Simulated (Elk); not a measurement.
# MgS: the dielectric function

Niningerite (MgS), cubic, space group Fm3̄m (No. 225); a = 5.203 Å. Elk computed the response with PBEsol, for independent particles, on a mesh of 15 × 15 × 15 k-points, with Lorentzian lines of 0.20 eV full width, widened afterwards by a Gaussian of 0.42 eV to dampen the ripples of the k-mesh.

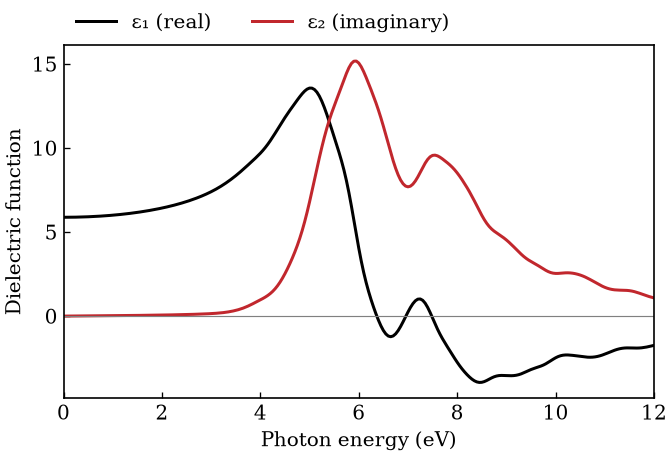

With the ions held still, the dielectric constant at zero frequency is 5.87; its root, 2.42, is the refractive index between the lattice vibrations and the gap. ε₂ is largest at 6.0 eV, where it reaches 15.2, with a further clear peak at 7.5 eV. ε₁ first turns negative at 6.4 eV. The smallest vertical gap on the mesh is 3.60 eV.

Weak waves in the curves can still stem from the k-mesh. The attraction between electron and hole is left out; it would move strength to lower energies. Local fields are left out too. The smallest gap of all, 2.77 eV on the mesh, is indirect; the weak absorption that sets in there needs phonons and is missing here. PBEsol as a rule gives too small gaps, so direct absorption probably starts at a higher energy in the real crystal.

Wall times in the study that this comes from, which may hold more runs than are used here (Elk, PBEsol, LAPW, MgS, 2 atoms, k-mesh 15×15×15), all on 4 threads of Arm Neoverse V1, shared host:

| run | wall time |
| --- | --- |
| SCF | 8.8 s |
| independent-particle spectrum | 5.4 s |

Each time is that of one step. Some steps read the files of earlier runs, which need not all be listed here.
